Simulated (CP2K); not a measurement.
# O3 (ozone): PBE/def2-TZVPP

We compute a single-point energy of O3 (ozone). 

The results are computed with CP2K 2026.2.

5 further runs of the same task are left out: 3 that didn't finish, 2 set aside as unsound or not needed.

**Measured values to compare with.**

From NIST CCCBDB, for the gas: dipole moment 0.53 D.

How close the calculation comes is told below.

## 1. The molecule

O3: 3 atoms, total charge 0, spin state singlet. SMILES: `O=[O+][O-]`. Geometry: relaxed at PBE0-D4/def2-TZVP.

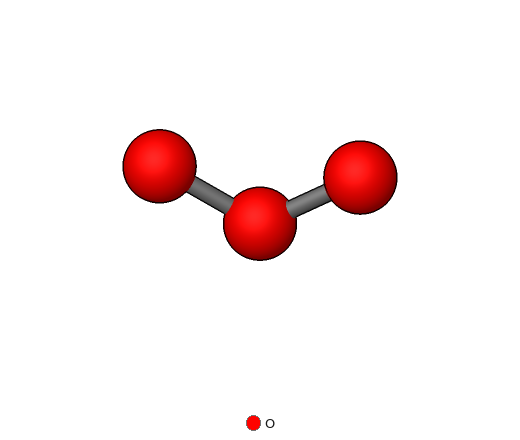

Viewed from a chosen angle; oxygen red.

## 2. A single-point energy at PBE/def2-TZVPP

Contents of molecule.xyz:

```xyz
3

O      0.848700    -0.535900     0.409500
O     -0.228900    -0.317600    -0.159400
O     -0.619800     0.853500    -0.250100
```

Contents of mol.inp:

```
&GLOBAL
    PROJECT_NAME mol
    RUN_TYPE ENERGY
    PRINT_LEVEL MEDIUM
&END GLOBAL

&FORCE_EVAL
    METHOD QS
    &DFT
        BASIS_SET_FILE_NAME ./def2_tzvpp.basis
        POTENTIAL_FILE_NAME POTENTIAL
        CHARGE 0
        MULTIPLICITY 1
        &QS
            METHOD GAPW
            EPS_DEFAULT 1.0E-10
        &END QS
        ! real-space grids
        &MGRID
            CUTOFF 280
            REL_CUTOFF 50
            NGRIDS 4
        &END MGRID
        ! isolated system
        &POISSON
            PERIODIC NONE
            POISSON_SOLVER MULTIPOLE
        &END POISSON
        ! SCF settings
        &SCF
            SCF_GUESS ATOMIC
            EPS_SCF 1.0E-06
            MAX_SCF 50
            &OT ON
                MINIMIZER DIIS
                PRECONDITIONER FULL_ALL
            &END OT
            &OUTER_SCF
                EPS_SCF 1.0E-06
                MAX_SCF 8
            &END OUTER_SCF
        &END SCF
        &XC
            &XC_FUNCTIONAL
                &GGA_X_PBE
                &END GGA_X_PBE
                &GGA_C_PBE
                &END GGA_C_PBE
            &END XC_FUNCTIONAL
        &END XC
        ! extra output
        &PRINT
            &MOMENTS
                PERIODIC F
                REFERENCE COM
                MAX_MOMENT 1
            &END MOMENTS
            &MO_CUBES
                NLUMO 1
                NHOMO -1
                WRITE_CUBE F
            &END MO_CUBES
            &LOWDIN ON
            &END LOWDIN
            &HIRSHFELD OFF
            &END HIRSHFELD
        &END PRINT
    &END DFT
    &SUBSYS
        ! vacuum box
        &CELL
            ABC [angstrom] 8.5 8.4 7.7
            PERIODIC NONE
        &END CELL
        &TOPOLOGY
            COORD_FILE_NAME molecule.xyz
            COORD_FILE_FORMAT XYZ
            &CENTER_COORDINATES
            &END CENTER_COORDINATES
        &END TOPOLOGY
        &KIND O
            BASIS_SET def2-TZVPP
            POTENTIAL ALL
            LEBEDEV_GRID 194
            RADIAL_GRID 100
        &END KIND
    &END SUBSYS
&END FORCE_EVAL
```

Run with:

```
$ OMP_NUM_THREADS=1 cp2k.psmp -i mol.inp > mol.out 2>&1
```

Output:

```text
CP2K| version string:                                       CP2K version 2026.2
[...]
 GLOBAL| Method name                                                        CP2K
[...]
 GLOBAL| Run type                                                         ENERGY
[...]
 DFT| Spin restricted Kohn-Sham (RKS) calculation                            RKS
 DFT| Multiplicity                                                             1
[...]
 DFT| Charge                                                                   0
[...]
 FUNCTIONAL| GGA_X_PBE:
[...]
 FUNCTIONAL| GGA_C_PBE:
[...]
 QS| Method:                                                                GAPW
[...]
 QS| Density cutoff [a.u.]:                                                140.0
[...]
 QS| Relative density cutoff [a.u.]:                                        25.0
[...]
                             - Atoms:                                          3
[...]
                             - Spherical basis functions:                     93
[...]
 Number of electrons:                                                         24
[...]
     1 OT DIIS     0.15E+00    0.8     0.38772650      -212.4532648013 -2.12E+02
[...]
     6 OT DIIS     0.15E+00    0.8     0.00000064      -225.3202282242 -2.53E-09
  *** SCF run converged in     6 steps ***
[...]
  Overlap energy of the core charge distribution:               0.00000000130431
  Self energy of the core charge distribution:               -218.73036068360560
  Core Hamiltonian energy:                                    -19.56238041654573
  Hartree energy:                                              35.22427245183173
  Exchange-correlation energy:                                 -8.79448124275009
[...]
                     Mulliken Population Analysis
 #  Atom  Element  Kind  Atomic population                           Net charge
       1     O        1          8.140935                             -0.140935
       2     O        1          7.718360                              0.281640
       3     O        1          8.140704                             -0.140704
 # Total charge                             24.000000                  0.000000
[...]
  Dipole moment [Debye]
    X= -0.3528309E+00 Y= -0.4889343E+00 Z= -0.2467313E+00  Total=      0.6514774
[...]
 HOMO - LUMO gap [eV] :    1.931041
 ENERGY| Total FORCE_EVAL ( QS ) energy [hartree]           -225.320228224222859
[...]
```

It took 49 s on 1 thread of AMD EPYC 7R32 (Zen 2), shared host; peak memory 0.45 GiB.

## 3. Results

At PBE/def2-TZVPP:

| quantity | value |
| --- | --- |
| total energy | -225.32023 Eh |
| dipole moment | 0.65 D |
| HOMO energy | -7.67 eV |
| LUMO energy | -5.74 eV |
| HOMO–LUMO gap | 1.93 eV |

In words: The measured dipole moment is 0.53 D (NIST CCCBDB); the computed value is 0.12 D (23 %) too high.
